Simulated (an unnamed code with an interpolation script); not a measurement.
# What G₀W₀ does to the density of states of Rb₂NaYF₆

Rb₂NaYF₆ in the cubic space group Fm3̄m, with a = 8.895 Å. LDA levels and G₀W₀ quasiparticle levels, both computed with an electronic-structure code and interpolated to a dense mesh through Wannier functions; each level is drawn as a Gaussian (σ = 0.21 eV), and only the bands next to the gap are shown, the empty ones as far up as the interpolation can be trusted.

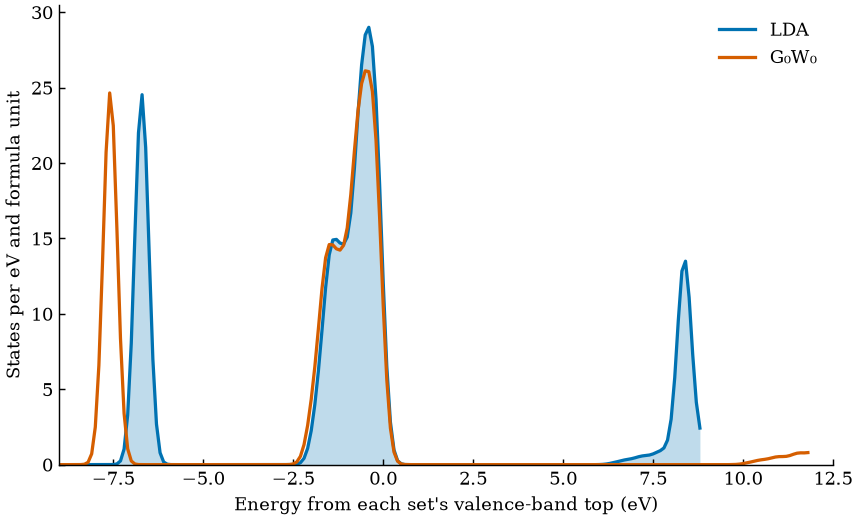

The quasiparticle correction widens the gap from 6.29 to 9.99 eV. With larger bases and denser meshes the G₀W₀ gap would still shift a little. It also depends on the LDA levels that it starts from.

Wall times in the study that this comes from, which may hold more runs than are used here (LDA, Rb2NaYF6, 10 atoms, k-mesh 4×4×4, cutoff 420 eV), all on 1 × NVIDIA H100 80GB HBM3 (shared by up to 6 runs) with 2 threads of AMD EPYC 7R13 (Zen 3), shared host:

| run | empty bands | screening cutoff | frequencies | wall time |
| --- | --- | --- | --- | --- |
| SCF and Wannier overlaps | – | – | – | 37 s |
| G0W0 | 733 | 150 eV | contour deformation | 2 min |
